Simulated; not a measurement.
# C₂H₇OSi radical: one molecule under many settings, part 2 of 2

Gaussian basis; the settings change from run to run. The steps go on from the part before.

## (6) rPW86-PBE/STO-3G

This run has density fitting with cc-pVTZ-jkfit, a grid of angular degree 11, the search for lower states set to light.

Contents of in.yaml:

```yaml
crystal:
  periodic: [false, false, false]
  atoms:
    - {symbol: C, position_ang: [-1.210004, 0.894774, -0.389003]}
    - {symbol: C, position_ang: [0.256964, 0.915873, -0.272182]}
    - {symbol: Si, position_ang: [0.836578, -0.682345, 0.553620]}
    - {symbol: O, position_ang: [0.339903, -2.009074, -0.289005]}
    - {symbol: H, position_ang: [-1.692781, 0.489407, -1.268800]}
    - {symbol: H, position_ang: [-1.838617, 1.198563, 0.438135]}
    - {symbol: H, position_ang: [0.613605, 1.745737, 0.349408]}
    - {symbol: H, position_ang: [0.749398, 0.984368, -1.247330]}
    - {symbol: H, position_ang: [2.318635, -0.771119, 0.581995]}
    - {symbol: H, position_ang: [0.298523, -0.694995, 1.943150]}
    - {symbol: H, position_ang: [-0.606902, -2.128087, -0.379190]}
basis:
  gaussian: {orbitals: STO-3G, fitting: {mean_field: cc-pVTZ-jkfit}, final_grid: {core_spheres: 5, valence_spheres: 4, degree: 11}}
magnetization: {spin_polarized: true, initial_magnetization: 1}
hamiltonian: {xc: {name: rPW86-PBE}}
scf: {lower_state_search: light}
output: {forces: true}
```

Command:

```console
> dft run in.yaml --threads 4 --pin off --events-out ev --progress --plain --max-ram 10444MiB
```

What it wrote, shortened:

```text
Functional definition: rPW86-PBE
  name "rPW86-PBE"
  cite "Murray, Lee & Langreth, J. Chem. Theory Comput. 5, 2754 (2009) doi:10.1021/ct900365q"
  cite "Perdew, Burke & Ernzerhof, Phys. Rev. Lett. 77, 3865 (1996) doi:10.1103/PhysRevLett.77.3865"
  parent pbe
[...]
568 factors; integrals over basis functions are off by at most 8.5e-4 eV
[...]
mean field -11981.06826431 eV, -440.2961376538 hartree, gradient 5.0e-6 eV, S^2 0.752937; 0 other end points of the search recorded, 0 dependent functions left out
[...]
reference -11981.06843787 eV, -440.2961440317 hartree; 21, 20 occupied and 10, 11 virtual orbitals, 568 factors
Total energy: -11981.06843787 eV, -440.2961440317 hartree
Atom 0 at    -1.210004     0.894774    -0.389003 Å, force    -0.638994     0.321066    -0.183883 eV/Å
Atom 1 at     0.256964     0.915873    -0.272182 Å, force     0.819111    -0.137487     0.129512 eV/Å
Atom 2 at     0.836578    -0.682345     0.553620 Å, force     0.658668     0.336033     1.746541 eV/Å
Atom 3 at     0.339903    -2.009074    -0.289005 Å, force     3.798081    -1.569775    -1.111302 eV/Å
Atom 4 at    -1.692781     0.489407    -1.268800 Å, force    -0.359015    -0.245329    -0.529988 eV/Å
Atom 5 at    -1.838617     1.198563     0.438135 Å, force    -0.438522     0.155749     0.467997 eV/Å
Atom 6 at     0.613605     1.745737     0.349408 Å, force     0.065241     0.620835     0.201140 eV/Å
Atom 7 at     0.749398     0.984368    -1.247330 Å, force     0.131013     0.132890    -0.468995 eV/Å
Atom 8 at     2.318635    -0.771119     0.581995 Å, force    -0.593291    -0.022993    -0.006909 eV/Å
Atom 9 at     0.298523    -0.694995     1.943150 Å, force     0.251712     0.167898    -0.353437 eV/Å
Atom 10 at    -0.606902    -2.128087    -0.379190 Å, force    -3.694006     0.241112     0.109325 eV/Å
Dipole moment:    -0.136578     0.030900     0.046409 e Å
```

Run time: 0.35 s. Hardware: 4 threads of Arm Neoverse V1, shared host.

Largest force 4.257 eV/Å, dipole 0.71 D, ⟨S²⟩ 0.753.

## (7) PBE-QIDH/cc-pVTZ-DK

Options: a point charge of 1.00 e beside it, high accuracy.

in.yaml, as its differences from that of step 6:

```diff
@@ -15,6 +15,5 @@
 basis:
-  gaussian: {orbitals: STO-3G, fitting: {mean_field: cc-pVTZ-jkfit}, final_grid: {core_spheres: 5, valence_spheres: 4, degree: 11}}
+  gaussian: {orbitals: cc-pVTZ-DK, point_charges: [{charge: 1.00, position_ang: [6.139, -0.508, 0.141]}]}
 magnetization: {spin_polarized: true, initial_magnetization: 1}
-hamiltonian: {xc: {name: rPW86-PBE}}
-scf: {lower_state_search: light}
-output: {forces: true}
+hamiltonian: {xc: {name: PBE-QIDH}}
+accuracy: high
```

The command is unchanged.

What it wrote, shortened:

```text
Functional definition: PBE-QIDH
  name "PBE-QIDH"
  cite "Brémond, Sancho-García, Pérez-Jiménez & Adamo, J. Chem. Phys. 141, 031101 (2014) doi:10.1063/1.4890314"
  cite "Perdew, Burke & Ernzerhof, Phys. Rev. Lett. 77, 3865 (1996) doi:10.1103/PhysRevLett.77.3865"
[...]
3977 factors; integrals over basis functions are off by at most 6.4e-9 eV
[...]
mean field -12115.06262678 eV, -445.2203396498 hartree, gradient 7.1e-8 eV, S^2 0.759563; 0 other end points of the search recorded, 0 dependent functions left out
8 core orbitals not correlated: weight in the atoms' cores, before any rotation towards them, 1.000 or more for the frozen orbitals, at most 0.000 for the correlated occupied ones
reference -12115.06262803 eV, -445.2203396958 hartree; 13, 12 occupied and 201, 202 virtual orbitals, 3977 factors
second order -21.08989319 eV of doubles, -0.00000000 eV of singles
Total energy: -12122.09259243 eV, -445.4786861224 hartree
Relativity: scalar
```

It took 18 s on 4 threads of Arm Neoverse V1, shared host; peak memory 1.6 GiB.

⟨S²⟩ 0.760.

## (8) wB97X/pcseg-2

This run has atoms shaken by 0.08 Å, a point charge of -1.00 e beside it.

Contents of in.yaml:

```yaml
crystal:
  periodic: [false, false, false]
  atoms:
    - {symbol: C, position_ang: [-1.166956, 0.962869, -0.355586]}
    - {symbol: C, position_ang: [0.271811, 0.913019, -0.249793]}
    - {symbol: Si, position_ang: [0.725617, -0.736252, 0.563106]}
    - {symbol: O, position_ang: [0.378383, -1.959892, -0.268065]}
    - {symbol: H, position_ang: [-1.585200, 0.575532, -1.333354]}
    - {symbol: H, position_ang: [-1.893422, 1.276028, 0.488165]}
    - {symbol: H, position_ang: [0.664901, 1.684365, 0.272511]}
    - {symbol: H, position_ang: [0.777282, 1.008788, -1.319521]}
    - {symbol: H, position_ang: [2.327987, -0.752049, 0.595173]}
    - {symbol: H, position_ang: [0.324607, -0.700227, 1.919511]}
    - {symbol: H, position_ang: [-0.677940, -2.179457, -0.439386]}
basis:
  gaussian: {orbitals: pcseg-2, point_charges: [{charge: -1.00, position_ang: [4.885, 0.270, -0.143]}]}
magnetization: {spin_polarized: true, initial_magnetization: 1}
hamiltonian: {xc: {name: wB97X}}
```

Launched as before.

What it wrote, shortened:

```text
Functional definition: wB97X
  name "wB97X"
  cite "Chai & Head-Gordon, J. Chem. Phys. 128, 084106 (2008) doi:10.1063/1.2834918"
  cite "Becke, J. Chem. Phys. 107, 8554 (1997) doi:10.1063/1.475007"
[...]
  # The coefficients of nought are those of the uniform gas.
[...]
      + exact_x_lr(omega)
[...]
      + integral(e_c_pw_opposite_spin*poly(b97_u_opposite, 1, cos1, cos2, cos3, cos4))
1096 factors; their error is unknown
300 factors; integrals over basis functions are off by at most 9.2e-6 eV
[...]
mean field -12111.97869348 eV, -445.1070071914 hartree, gradient 7.9e-5 eV, S^2 0.756486; 0 other end points of the search recorded, 0 dependent functions left out
reference -12111.97865163 eV, -445.1070056536 hartree; 21, 20 occupied and 201, 202 virtual orbitals, 1096 factors
Total energy: -12111.97865163 eV, -445.1070056536 hartree
```

Wall time 9.5 s (4 threads of Arm Neoverse V1, shared host); peak memory 0.8 GiB.

⟨S²⟩ 0.756.

## (9) RPA/x2c-TZVPPall

This run has restricted open-shell orbitals.

Contents of in.yaml:

```yaml
crystal:
  periodic: [false, false, false]
  atoms:
    - {symbol: C, position_ang: [-1.210004, 0.894774, -0.389003]}
    - {symbol: C, position_ang: [0.256964, 0.915873, -0.272182]}
    - {symbol: Si, position_ang: [0.836578, -0.682345, 0.553620]}
    - {symbol: O, position_ang: [0.339903, -2.009074, -0.289005]}
    - {symbol: H, position_ang: [-1.692781, 0.489407, -1.268800]}
    - {symbol: H, position_ang: [-1.838617, 1.198563, 0.438135]}
    - {symbol: H, position_ang: [0.613605, 1.745737, 0.349408]}
    - {symbol: H, position_ang: [0.749398, 0.984368, -1.247330]}
    - {symbol: H, position_ang: [2.318635, -0.771119, 0.581995]}
    - {symbol: H, position_ang: [0.298523, -0.694995, 1.943150]}
    - {symbol: H, position_ang: [-0.606902, -2.128087, -0.379190]}
basis:
  gaussian: {orbitals: x2c-TZVPPall}
magnetization: {spin_polarized: false, initial_magnetization: 1}
hamiltonian: {xc: {name: HF}}
correlation: {method: rpa}
```

Same command.

What it wrote:

```text
Functional definition: HF
  name "HF"
  cite "Fock, Z. Phys. 61, 126 (1930) doi:10.1007/BF01340294"
  parent pbe
  exchange = exact_x
  correlation = 0
1356 factors; integrals over basis functions are off by at most 8.8e-4 eV
mean field evaluation 1: about -12087.7453 eV, gradient 4.1e1 eV
mean field evaluation 2: about -12087.7491 eV, gradient 4.1e1 eV
mean field evaluation 4: about -12091.7986 eV, gradient 4.0e0 eV
mean field evaluation 8: about -12091.8706 eV, gradient 8.2e-4 eV
mean field -12091.87060656 eV, -444.3680486270 hartree, gradient 3.1e-6 eV, S^2 0.750000; 0 other end points of the search recorded, 0 dependent functions left out
mean field evaluation 16: about -12091.9872 eV, gradient 1.2e0 eV
8 core orbitals not correlated: weight in the atoms' cores, before any rotation towards them, 1.000 or more for the frozen orbitals, at most 0.000 for the correlated occupied ones
reference -12091.87060656 eV, -444.3680486270 hartree; 13, 12 occupied and 212, 213 virtual orbitals, 1356 factors
Total energy: -12115.18077872 eV, -445.2246816534 hartree
Relativity: scalar
```

It took 5.5 s on 4 threads of Arm Neoverse V1, shared host; peak memory 0.56 GiB.

## (10) revPBE/aug-pcseg-2

Set apart from the defaults: charge +1, multiplicity 1, atoms shaken by 0.03 Å, D4 dispersion.

Contents of in.yaml:

```yaml
crystal:
  periodic: [false, false, false]
  atoms:
    - {symbol: C, position_ang: [-1.179108, 0.900305, -0.360944]}
    - {symbol: C, position_ang: [0.224470, 0.911095, -0.246862]}
    - {symbol: Si, position_ang: [0.882036, -0.690634, 0.612985]}
    - {symbol: O, position_ang: [0.311532, -2.005292, -0.323111]}
    - {symbol: H, position_ang: [-1.683870, 0.534661, -1.328948]}
    - {symbol: H, position_ang: [-1.825785, 1.216794, 0.464330]}
    - {symbol: H, position_ang: [0.612986, 1.785813, 0.389069]}
    - {symbol: H, position_ang: [0.803901, 0.988615, -1.261102]}
    - {symbol: H, position_ang: [2.329881, -0.806834, 0.617311]}
    - {symbol: H, position_ang: [0.314120, -0.731934, 1.947012]}
    - {symbol: H, position_ang: [-0.625471, -2.134792, -0.398187]}
basis:
  gaussian: {orbitals: aug-pcseg-2}
total_charge: 1
hamiltonian: {xc: {name: revPBE}, dispersion: d4}
output: {forces: true}
```

Launched as before.

What it wrote, shortened:

```text
Functional definition: revPBE
  name "revPBE"
  cite "Zhang & Yang, Phys. Rev. Lett. 80, 890 (1998) doi:10.1103/PhysRevLett.80.890"
  cite "Perdew, Burke & Ernzerhof, Phys. Rev. Lett. 77, 3865 (1996) doi:10.1103/PhysRevLett.77.3865"
[...]
1366 factors; their error is unknown
[...]
mean field -12103.95038468 eV, -444.8119722847 hartree, gradient 4.3e-5 eV, S^2 0.000000; 0 other end points of the search recorded, 0 dependent functions left out
[...]
reference -12103.95045105 eV, -444.8119747237 hartree; 20, 20 occupied and 329, 329 virtual orbitals, 1366 factors
Total energy: -12104.47608675 eV, -444.8312914793 hartree
Atom 0 at    -1.179108     0.900305    -0.360944 Å, force     0.296342    -0.364385    -1.305314 eV/Å
Atom 1 at     0.224470     0.911095    -0.246862 Å, force     0.250752     3.158461    -2.054873 eV/Å
Atom 2 at     0.882036    -0.690634     0.612985 Å, force    -0.702355    -3.227984    -0.538761 eV/Å
Atom 3 at     0.311532    -2.005292    -0.323111 Å, force     1.738590     1.629813     0.781383 eV/Å
Atom 4 at    -1.683870     0.534661    -1.328948 Å, force     0.622862     0.377025     1.424623 eV/Å
Atom 5 at    -1.825785     1.216794     0.464330 Å, force    -0.005309    -0.014221    -0.022714 eV/Å
Atom 6 at     0.612986     1.785813     0.389069 Å, force    -0.425756    -1.259253     0.058656 eV/Å
Atom 7 at     0.803901     0.988615    -1.261102 Å, force    -0.967988    -0.716101     1.357952 eV/Å
Atom 8 at     2.329881    -0.806834     0.617311 Å, force     0.598947     0.417951    -0.283761 eV/Å
Atom 9 at     0.314120    -0.731934     1.947012 Å, force    -0.357654     0.322092     0.600206 eV/Å
Atom 10 at    -0.625471    -2.134792    -0.398187 Å, force    -1.048429    -0.323397    -0.017398 eV/Å
Dipole moment:    -0.580295     0.879344    -0.079421 e Å
```

Wall time 4.4 s (4 threads of Arm Neoverse V1, shared host); peak memory 0.53 GiB.

Largest force 3.776 eV/Å.

## (11) All runs side by side

| level | charge | multiplicity | geometry | functions | energy (eV) | time |
| --- | --- | --- | --- | --- | --- | --- |
| revPBE/cc-pVTZ-DK | 0 | 2 | shaken | 222 | -12118.777 | 3.3 s |
| B2PLYP/aug-cc-pVDZ | 0 | 2 | relaxed | 159 | -12105.078 | 14 s |
| B3LYP5/def2-TZVPP | 0 | 2 | scaled | 233 | -12110.746 | 3.8 s |
| B2PLYP/x2c-TZVPPall | 0 | 2 | relaxed, point charge | 233 | -12126.595 | 67 s |
| rPW86-PBE/STO-3G | 0 | 2 | relaxed | 31 | -11981.068 | 0.35 s |
| PBE-QIDH/cc-pVTZ-DK | 0 | 2 | relaxed, point charge | 222 | -12122.093 | 18 s |
| wB97X/pcseg-2 | 0 | 2 | shaken, point charge | 222 | -12111.979 | 9.5 s |
| RPA/x2c-TZVPPall | 0 | 2 | relaxed | 233 | -12115.181 | 5.5 s |
| revPBE/aug-pcseg-2 | 1 | 1 | shaken | 349 | -12104.476 | 4.4 s |

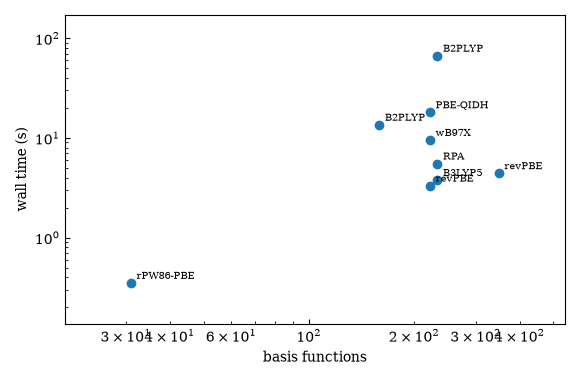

Wall time against the number of basis functions (shared host).

## (12) Summary of results

The summary covers parts 1 to 2.

| quantity | value |
| --- | --- |
| runs | 9 |
| quickest | rPW86-PBE/STO-3G, 0.35 s |
| slowest | B2PLYP/x2c-TZVPPall, 67 s |
| spread of total energies, same state and geometry | 134.1 eV |
| dipole, same state and geometry | 0.71 to 1.29 D |

Run time spans a factor of 190, from rPW86-PBE/STO-3G to B2PLYP/x2c-TZVPPall. The jobs differ in tasks and options as well as level. The totals spread over 134 eV; they can't be compared across methods or bases. Some of these runs are scalar-relativistic and others not, which shifts the totals of all-electron atoms past neon by several eV an atom and more; core potentials, where a basis has them, take the core out of the total altogether. At the PBE0-D4/def2-TZVP geometry and in the same state, the sound runs without point charges leave forces up to 4.26 eV/Å (rPW86-PBE/STO-3G), against 21.7 eV/Å where the atoms were moved.
